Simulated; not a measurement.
# Y on the Ga site in GaN: how the atoms around it move

Y on the Ga site in GaN, a crystal with space group P6₃mc: charge state +1, in a supercell of 72 atoms whose total spin moment was set to 1 μB. The atoms were relaxed with r²SCAN.

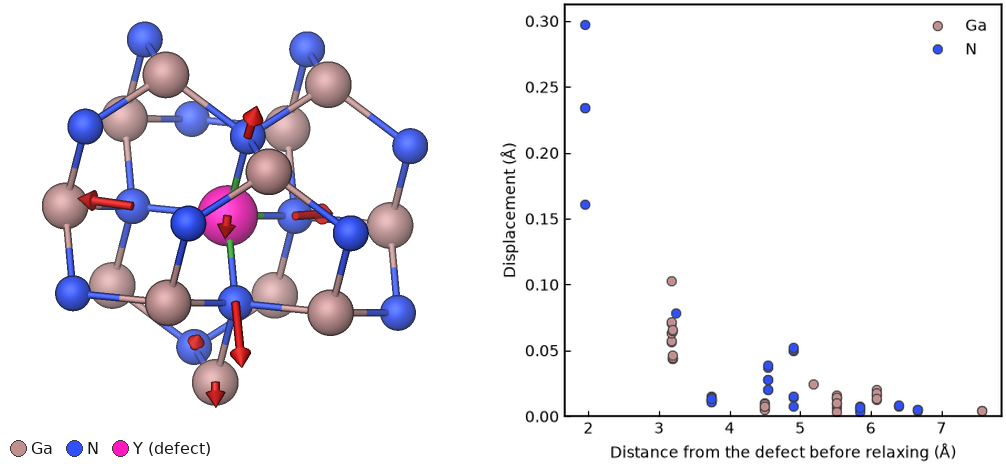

Left: the surroundings of the defect before relaxing, with arrows 5 times as long as the displacements. Right: how far each other atom moves.

The nearest neighbours of the Y atom are four N. Their distance from it grows from 1.95 to 2.18 Å on average. The largest displacement of another atom is 0.30 Å; beyond 4.8 Å, half the shortest distance between a defect and its periodic image, no atom moves by more than 0.06 Å.

Cost of the run (relaxation of atoms, r2SCAN, spin-polarised, YGa35N36, 72 atoms, charge +1, k-mesh 1×1×1, cutoff 500 eV): 5.3 min of wall time on 8 threads of Arm Neoverse V2, shared host.
